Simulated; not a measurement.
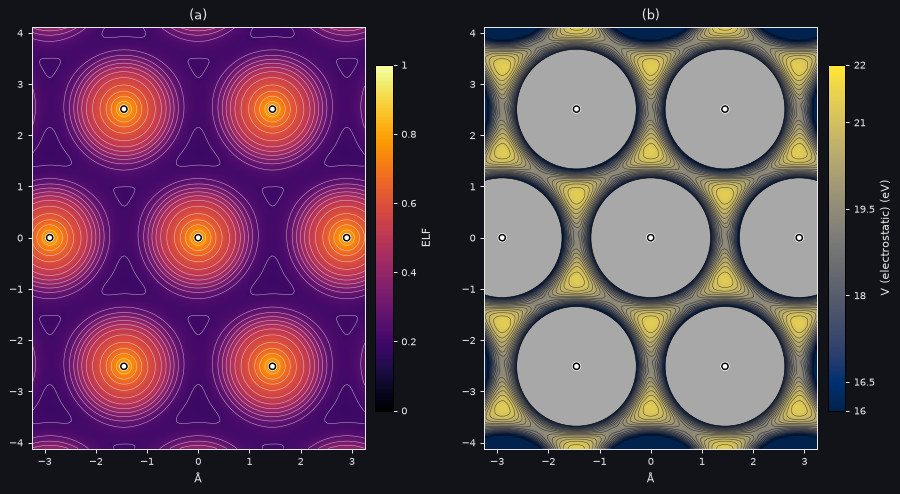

The picture shows: Au. (a) electron localisation function; (b) electrostatic potential energy of an electron on the (001) plane of the conventional cell. Circles mark the nuclei in the plane (Au). Grey discs cover the atomic cores in the potential map.

Space group P-1; changed on purpose from its base cell (atom 1 (Au) moved by (+0.100, -0.200) A along [1 1 0] and z); not relaxed (largest force 1.3 eV/Å); computed pressure about −3 GPa in this cell.

Theory: DFT PBEsol, scalar-relativistic, plane waves, PAW.

In a PAW calculation such maps are meaningful between the atoms, not at the nuclei.

```
Au
1.0
     2.90000    0.00000    0.00000
    -1.45000    2.51147    0.00000
     0.00000    0.00000    4.88000
Au
2
Direct
  0.35256 0.68074 0.22951
  0.64744 0.31926 0.77049
```

Q: What do the fields say about this system?

A:
- The plane passes through Au nuclei.
- Au–Au (2.90 Å): the ELF is about 0.20 at the midpoint (no localised pair shows between them).
- The features right at Au lie inside the PAW spheres, where the map follows smoothed inner orbitals and isn't to be read closely.
- Outside the cores the potential energy rises away from the atoms and is highest about 1.7 Å from the nearest atoms; its zero is arbitrary.

Time and hardware: the PBEsol single point behind this (2 atoms in its input) took 2.1 min (wall time) on one thread of Intel Xeon at 2.5 GHz (Skylake/Cascade Lake), with a peak memory of 1.1 GiB. The command was `dft run input.yaml --threads 1 --pin off --max-ram 2560MiB --backend cpu --events-out ev --progress --plain --runs-dir out`. The host was shared, so the time is rough. The program was a development build.
